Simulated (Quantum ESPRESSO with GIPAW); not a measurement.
# Why O(1) and O(2) differ in the NMR of SrZrO₃

SrZrO₃ in the tetragonal space group I4/mcm. GIPAW with PBEsol, as programmed for Quantum ESPRESSO, gave the shielding tensors, after the atoms had been relaxed in the given cell. The method adds up four parts: the currents of the core electrons, of the valence electrons as smooth waves, and two corrections for what these waves miss close to the nucleus, one diamagnetic and one paramagnetic.

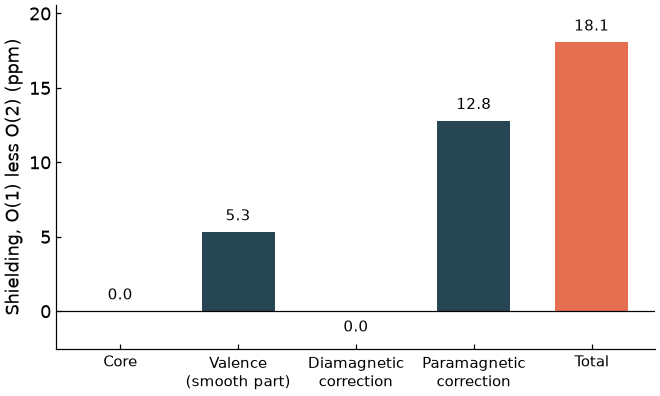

| site | neighbours | core | valence | diamagnetic corr. | paramagnetic corr. | shielding (ppm) |
| --- | --- | --- | --- | --- | --- | --- |
| O(2) | two Zr and four Sr at 2.10 to 3.27 Å | 270.5 | −48.6 | 17.5 | −388.2 | −148.8 |
| O(1) | two Zr and four Sr at 2.09 to 2.88 Å | 270.5 | −43.3 | 17.4 | −375.4 | −130.8 |

O(1) is shielded by 18.1 ppm more than O(2). Most of this, 12.8 ppm, comes from the paramagnetic correction. The core part is that of the free atom and so the same on both. Paramagnetic currents need empty states that the field can mix in, so they answer to bonding far more than diamagnetic ones do. NMR of SrZrO₃ has been measured on another structure (Pnma).

Values given without a source come from calculations.

Wall times in the study that this comes from, which may hold more runs than are used here (PBEsol, SrZrO3, 10 atoms, k-mesh 5×5×5, cutoff 55 Ry), all on 4 MPI ranks of Arm Neoverse V1, shared host:

| program | run | wall time |
| --- | --- | --- |
| Quantum ESPRESSO's pw.x | SCF | 4.2 min |
| Quantum ESPRESSO's gipaw.x | NMR shieldings | 26 min |

Each time is that of one step. Some steps read the files of earlier runs, which need not all be listed here.

[This study's Quantum ESPRESSO runs used a patched development version (8.0dev).]
